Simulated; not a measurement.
## Single-point calculation, with input and output: LaWN3

The run: single-point calculation of LaWN3 (10 atoms in the cell). Method and program: DFT PBE+U, scalar-relativistic, plane waves, PAW, Ueff = 4 eV on N p, no spin polarisation.

The structure derives from a Materials Project entry. It belongs to a series of runs on one base structure; here: band edges sought over the zone. Figures and captions count atoms from 1; the log counts them from 0 in places.

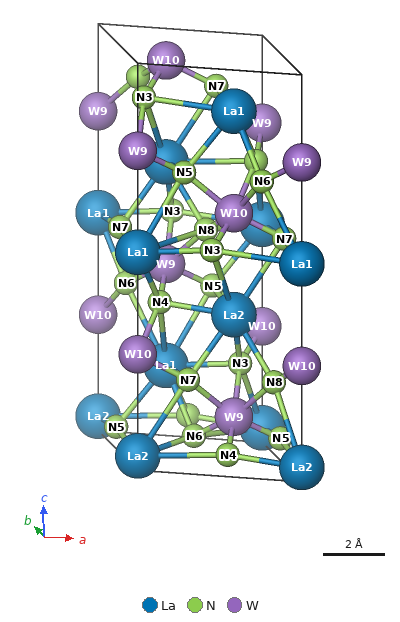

Figure 1. The structure (ball-and-stick view of the cell 3 times as large as that of the calculation, set on its symmetry axes, seen slightly off an axis; atoms are numbered from 1 in the order of the input). An atom can appear more than once, as a periodic image.

**Input**
```yaml
crystal:
  lattice:
    - [2.8478074952, 1.644182424, 4.6450269584]
    - [-2.8478074952, 1.644182424, 4.6450269584]
    - [0.0, -3.2883648479, 4.6450269584]
  atoms:
    - { symbol: La, position: [0.5355850524, 0.5355850524, 0.5355850524] }
    - { symbol: La, position: [0.0355850524, 0.0355850524, 0.0355850524] }
    - { symbol: "N", position: [0.0048213728, 0.1015972747, 0.5547773302] }
    - { symbol: "N", position: [0.6015972747, 0.5048213728, 0.0547773302] }
    - { symbol: "N", position: [0.0547773302, 0.6015972747, 0.5048213728] }
    - { symbol: "N", position: [0.5048213728, 0.0547773302, 0.6015972747] }
    - { symbol: "N", position: [0.5547773302, 0.0048213728, 0.1015972747] }
    - { symbol: "N", position: [0.1015972747, 0.5547773302, 0.0048213728] }
    - { symbol: W, position: [0.7849299598, 0.7849299598, 0.7849299598] }
    - { symbol: W, position: [0.2849299598, 0.2849299598, 0.2849299598] }
basis:
  ecutwfc: 420
  xc_grid: 2
kpoints:
  mp_grid: { grid: [6, 6, 6] }
  band_path: { path: [VBM, CBM], npoints: 2 }
hamiltonian:
  xc: pbe
  hubbard: { sites: [{ species: "N", l: p, u_eff: 4.0 }] }
scf:
  occupations: { method: gaussian, width: 0.02 }
output:
  forces: true
  stress: true
  eigenvalues: true
```

Machine: 8 threads of Intel Xeon @ 2.50GHz (Skylake/Cascade Lake), 32 GiB of memory available, shared host.

Run as:
```bash
dft run input.yaml --threads 8 --pin off --max-ram 14336MiB --backend cpu --events-out ev --progress --plain --runs-dir out
```

**What the program printed**
```
La: projections on atomic orbitals take those of the free atom [Kr 4d10] 4f0 5s2 5p6 5d1 6s2, of charge +0.00 (hamiltonian.pseudopotentials.projection_atoms); the dataset's partial waves leave at most 1.9e-5 of an orbital's norm unspanned inside its sphere
N: projections on atomic orbitals take those of the free atom [He] 2s2 2p3, of charge +0.00 (hamiltonian.pseudopotentials.projection_atoms); the dataset's partial waves leave at most 9.3e-9 of an orbital's norm unspanned inside its sphere
W: projections on atomic orbitals take those of the free atom [Kr 4d10 4f14] 5s2 5p6 5d4 6s2, of charge +0.00 (hamiltonian.pseudopotentials.projection_atoms); the dataset's partial waves leave at most 6.5e-5 of an orbital's norm unspanned inside its sphere
Engine: dft, x86_64-unknown-linux-gnu
Pseudopotentials: kind: paw
Pseudopotential: La, paw, valence charge 11, recommended cutoff 420 eV (normal), La.paw
Pseudopotential: N, paw, valence charge 5, recommended cutoff 420 eV (normal), N.paw
Pseudopotential: W, paw, valence charge 14, recommended cutoff 420 eV (normal), W.paw
Functional definition: PBE
  parameter kappa = 0.804
  parameter beta = 0.06672455060314922
  exchange = pbe_x(kappa = kappa, mu = beta*pi^2/3)
  correlation = pbe_c(beta = beta)
Crystal: 10 atoms, lattice volume = 130.497 Å³
Basis set: ecut = 420 eV, 2637 PW (Γ), exchange–correlation on 80×80×80 points (8 copies of the dense FFT grid, shifted against one another)
Bands: 50, of which v1, the nominal top of the filled ones, is band 40 counted from 1 (39 counted from 0)
Symmetry: 6 space group operations
Space group: R3c (ITA 161), of the structure as read, at distance tolerance 5.1e-5 Å
k-points: 32 of 216 (time reversal used)
Non-local potential: La, projectors of the file, l = 0: 3, l = 1: 2, l = 2: 2, l = 3: 3
Non-local potential: N, projectors of the file, l = 0: 2, l = 1: 2, l = 2: 1
Non-local potential: W, projectors of the file, l = 0: 3, l = 1: 2, l = 2: 2, l = 3: 1
PAW form: soft (Blöchl's): semilocal exchange-correlation on the pseudo side does not see the compensation charge
PAW one-centre angular grid: La, 590 points (default); XC on 64 Gauss nodes
PAW one-centre angular grid: N, 110 points (default); XC on 64 Gauss nodes
PAW one-centre angular grid: W, 590 points (default); XC on 64 Gauss nodes
Initial density: superposition of atomic densities (chi_scale 0.1, normalization cell, long waves of neutral atoms under a Hubbard term (reshape's long-wave potential 0.00 eV rms, cloud 2.78 Å wide))
Initial wavefunctions: pseudopotential atomic-orbital guess
Functional: x = pbe(κ = 0.804, μ = 0.2195149727645171), c = pbe(β = 0.06672455060314922)
SCF iter   1: F=—  HF=-35574.433971 eV  |F-HF|=—  |Δ(HF+E_count)|=         —  Δρ=1.31e-1  dr2=3.38e1  ethr=3.10e-3  ⟨swp⟩=4.0  Hψ=5663  notcnv=0
preconditioner: auto → Resta (q_TF=auto, 2.515 Å⁻¹)  ε∞=7.5  [insulator: Δε(μ)=2.487 eV  Ē_g=9.864 eV  σ=0.020 eV  W_gap=1.00  n_scr=26 (ndim 8)  ℏωp=25.2 eV  f_vac=0.000  D(μ)=0.00/eV (n_scr^D=0)  ε∞_Penn≈7.5]
SCF iter   2: F=—  HF=-35568.672612 eV  |F-HF|=—  |Δ(HF+E_count)|=    5.76e0  Δρ=4.24e-2  dr2=2.25e0  ethr=3.10e-3  ⟨swp⟩=5.5  Hψ=4235  notcnv=0  defer=138
SCF iter   3: F=—  HF=-35568.570186 eV  |F-HF|=—  |Δ(HF+E_count)|=   1.02e-1  Δρ=1.73e-2  dr2=2.63e-1  ethr=2.82e-3  ⟨swp⟩=6.7  Hψ=3538  notcnv=0  defer=152
SCF iter   4: F=—  HF=-35568.634062 eV  |F-HF|=—  |Δ(HF+E_count)|=   6.39e-2  Δρ=5.15e-3  dr2=2.23e-2  ethr=3.28e-4  ⟨swp⟩=5.8  Hψ=3011  notcnv=0  defer=159
SCF iter   5: F=—  HF=-35568.641537 eV  |F-HF|=—  |Δ(HF+E_count)|=   7.48e-3  Δρ=1.08e-3  dr2=1.30e-3  ethr=2.78e-5  ⟨swp⟩=4.5  Hψ=2800  notcnv=0  defer=157
SCF iter   6: F=—  HF=-35568.642457 eV  |F-HF|=—  |Δ(HF+E_count)|=   9.20e-4  Δρ=2.99e-4  dr2=1.89e-4  ethr=1.62e-6  ⟨swp⟩=2.0  Hψ=2545  notcnv=0  defer=157
SCF iter   7: F=—  HF=-35568.642462 eV  |F-HF|=—  |Δ(HF+E_count)|=   5.03e-6  Δρ=7.34e-5  dr2=6.77e-6  ethr=2.36e-7  ⟨swp⟩=2.0  Hψ=2180  notcnv=0  defer=157
SCF iter   8: F=—  HF=-35568.642466 eV  |F-HF|=—  |Δ(HF+E_count)|=   4.04e-6  Δρ=1.25e-5  dr2=2.65e-7  ethr=8.47e-9  ⟨swp⟩=2.0  Hψ=2579  notcnv=0  defer=157
SCF iter   9: F=-35568.642466 eV  HF=-35568.642466 eV  |F-HF|=1.22e-8  |Δ(HF+E_count)|=   6.13e-8  Δρ=3.68e-6  dr2=2.14e-8  ethr=1.25e-10  ⟨swp⟩=22.1  Hψ=11630  notcnv=0
SCF 1 converged in 9 iterations: F = -35568.642466 eV  dr2 = 2.14e-8
  greatest PAW one-centre occupation: 1.000 electrons in one spin orbital (limit 2), on the W atom at site 9 (counted from 0), in its partial waves of l = 0
NSCF: frozen V_eff on 32 k-points
NSCF: frozen V_eff on 32 k-points
NSCF: frozen V_eff on 32 k-points
NSCF: frozen V_eff on 32 k-points
NSCF: frozen V_eff on 23 k-points
NSCF: frozen V_eff on 5 k-points
NSCF: frozen V_eff on 15 k-points
NSCF: frozen V_eff on 9 k-points
NSCF: frozen V_eff on 10 k-points
NSCF: frozen V_eff on 4 k-points
NSCF: frozen V_eff on 10 k-points
NSCF: frozen V_eff on 5 k-points
NSCF: frozen V_eff on 10 k-points
NSCF: frozen V_eff on 4 k-points
NSCF: frozen V_eff on 3 k-points
SCF converged after 9 iterations
Free energy (F): -35568.642466 eV
Harris-Foulkes:  -35568.642466 eV  (|F-HF|=1.22e-8)
Internal energy: -35568.642466 eV  (E = F + TS)
E sigma→0 (E₀):  -35568.642466 eV
Fermi energy:    14.215425 eV
--- Per-component energies (eV) ---
  E_band       = -239.712159
  E_kinetic    = 2064.927492
  E_local      = -3392.169790  (includes V_loc(G=0)·N_el)
  E_nonlocal   = 461.437093
  E_hartree    = 1184.089882
  E_xc         = -1174.133893
  E_vxc        = -1232.065985  (∫ρ·V_xc dr)
  E_hubbard    = 15.074516  (on-site DFT+U / exact-exchange correction)
  E_vhub       = -20.337501  (the Hubbard potential's part of the band-sum identity)
  E_paw        = -28719.718310  (= ΣΔE_a)
  E_vpaw       = -489.687305  (= ΣTr[D̂ρ^β])
  E_aug_tail   = 0.000493  (compensation charges beyond the density's cutoff)
  E_ewald      = -6008.149950
  E_smearing   = -0.000000  (= −TS)
  E_closure    = -0.000000  (closes the sum)
  Σ components = -35568.642466   (vs F -35568.642466, Δ=0.00e0)
--- Forces (eV/Å), atoms counted from 1 ---
  atom   1  La     0.00000000    -0.00000000    -0.00045910
  atom   2  La    -0.00000000    -0.00000000    -0.00045910
  atom   3  N      0.00049486    -0.00075369     0.00065433
  atom   4  N     -0.00049486    -0.00075369     0.00065433
  atom   5  N      0.00090014    -0.00005171     0.00065433
  atom   6  N     -0.00040528     0.00080540     0.00065433
  atom   7  N      0.00040528     0.00080540     0.00065433
  atom   8  N     -0.00090014    -0.00005171     0.00065433
  atom   9  W      0.00000000    -0.00000000    -0.00153958
  atom  10  W      0.00000000    -0.00000000    -0.00153958
  max |Σ_I F_I| component: 7.14e-5 eV/Å
--- Stress (GPa, compression-positive) ---
       -0.005335       0.000000       0.000000
        0.000000      -0.005335      -0.000000
       -0.000000      -0.000000      -0.034729
  P = ⅓ Tr σ = -0.0151 GPa (-0.151 kbar)
--- Band table (eV; the first three rows and the last of 32) ---
  k-point 0: bands = ["-60.9420", "-60.9094", "-25.1673", "-25.1673", "-25.1574", "-25.1574", "-25.1522", "-25.1511", "-17.5322", "-17.4240", "-1.8697", "-1.8697", "-1.7651", "-1.3354", "-1.2980", "-1.2980", "-0.5278", "0.9339", "0.9339", "1.6537", "1.6548", "1.6548", "7.2930", "8.2499", "8.2499", "9.2720", "9.2720", "9.4835", "10.5718", "10.6559", "10.6559", "11.3947", "11.3947", "11.9515", "12.0746", "12.5362", "12.5362", "13.2153", "13.2153", "13.3632", "14.8559", "14.8559", "15.5992", "16.8856", "16.8856", "16.9059", "17.0837", "17.0837", "17.2984", "17.4286"]
  k-point 1: bands = ["-60.9395", "-60.9116", "-25.1669", "-25.1667", "-25.1585", "-25.1583", "-25.1519", "-25.1508", "-17.5254", "-17.4334", "-1.9056", "-1.8618", "-1.7233", "-1.7010", "-1.3718", "-1.2835", "-0.0460", "1.0074", "1.0229", "1.4966", "1.6423", "1.7618", "7.5741", "8.3910", "8.4051", "9.0912", "9.3112", "9.5640", "10.1487", "10.3487", "10.4339", "11.1315", "11.1367", "11.7317", "11.9248", "12.6980", "12.7648", "13.0293", "13.2388", "13.3055", "14.9253", "15.0357", "15.4242", "16.7638", "16.9542", "16.9652", "17.0670", "17.0853", "17.3155", "17.3762"]
  k-point 2: bands = ["-60.9333", "-60.9175", "-25.1657", "-25.1653", "-25.1608", "-25.1605", "-25.1515", "-25.1507", "-17.5080", "-17.4571", "-2.0285", "-1.9896", "-1.7776", "-1.6691", "-1.5079", "-1.4057", "0.7062", "1.1646", "1.2025", "1.4058", "1.5970", "1.7298", "8.1475", "8.5078", "8.7989", "9.2137", "9.2148", "9.4954", "9.6807", "9.7792", "9.9771", "10.5973", "10.6157", "11.2657", "12.0951", "12.5527", "12.6890", "12.9717", "13.0249", "13.1970", "15.0306", "15.4898", "15.5790", "16.3506", "16.8241", "16.9264", "17.1421", "17.1519", "17.2822", "17.3361"]
  k-point 31: bands = ["-60.9252", "-60.9252", "-25.1630", "-25.1630", "-25.1630", "-25.1630", "-25.1518", "-25.1518", "-17.4846", "-17.4846", "-1.9844", "-1.9844", "-1.6737", "-1.6737", "-1.6737", "-1.6737", "1.1798", "1.1798", "1.4878", "1.4878", "1.4878", "1.4878", "8.6445", "8.6445", "9.2900", "9.2900", "9.2900", "9.2900", "9.9632", "9.9632", "9.9632", "9.9632", "10.1166", "10.1166", "12.3907", "12.3907", "12.3907", "12.3907", "12.7037", "12.7037", "16.1786", "16.1786", "16.1786", "16.1786", "16.2772", "16.2772", "17.2995", "17.2995", "17.2995", "17.2995"]
Occupation matrices written to [file]
```

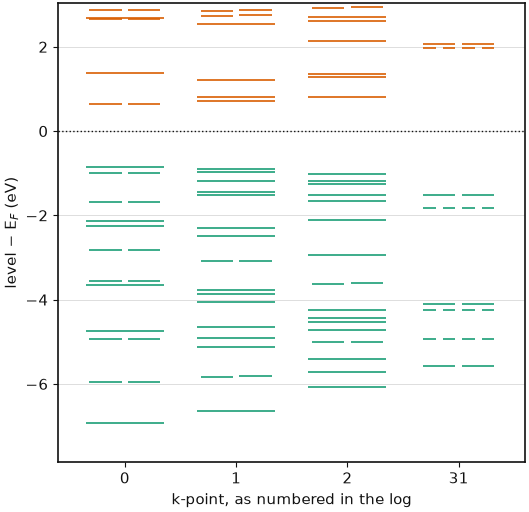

Figure 2. Kohn–Sham levels near the Fermi level (dotted) at the few k-points that the log prints; levels within 0.02 eV of each other stand side by side. Among these points the highest filled and lowest empty levels are 1.49 eV apart; the gap on the full mesh, 1.28 eV, has an edge at a point that isn't printed.

**Summary**

```json
{"quantity": "outcome", "value": "converged"}
{"quantity": "space group (tolerance 0.01 Å)", "value": "R3c (161)"}
{"quantity": "electrons treated", "value": "80"}
{"quantity": "free energy", "value": "−35568.6425 eV"}
{"quantity": "Fermi energy", "value": "14.215 eV"}
{"quantity": "gap on the k-point mesh", "value": "1.28 eV"}
{"quantity": "gap on the band path", "value": "1.23 eV"}
{"quantity": "pressure", "value": "−0.02 GPa"}
{"quantity": "largest force (length of the vector)", "value": "0.002 eV/Å"}
{"quantity": "wall time", "value": "16 s (CPU time 1.8 min)"}
{"quantity": "peak memory", "value": "0.98 GiB"}
```

**Remarks**

Spin–orbit coupling is left out, which matters for W.
